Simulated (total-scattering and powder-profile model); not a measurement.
# Peak widths in the powder pattern of LiFePO₄: size and strain

LiFePO₄, orthorhombic, space group Cmcm (No. 63); a = 5.523 Å, b = 8.257 Å and c = 6.158 Å. The lines were simulated for Cu Kα₁ and Kα₂ radiation with everything equal but the crystallites: large ones, ones of 30 nm and 8 nm, and ones with a microstrain of 0.1 %. The left panel shows the shape that the simulation gives one line, without its neighbours; the right one shows the widths of all lines. All widths are those of the Kα₁ line alone; the Kα₂ line beside it widens the peak that is measured.

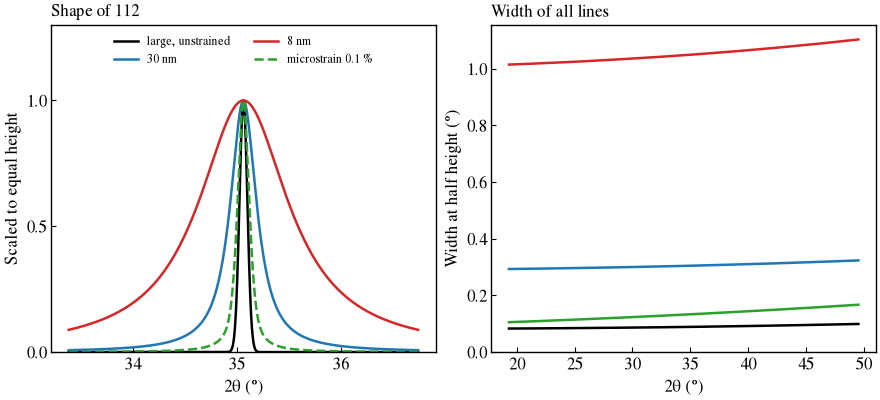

(112) at 35.1° is 0.089° wide for large, unstrained crystallites, which is the instrument's share, and 1.050° for crystallites of 8 nm. Scherrer's formula D = 0.9λ/(β cos θ), with the difference of 0.961° as β, gives 8.7 nm against the 8 nm put in; the two widths don't simply add, since the instrument's part is Gaussian and that of the size Lorentzian. Microstrain, a spread of the lattice constants, broadens lines by 4ε tan θ and so acts most at high angles (0.105° to 0.167° wide over this range at 0.1 %), while the size broadens them by 1/cos θ, nearly evenly at low angles. That difference tells the two apart.
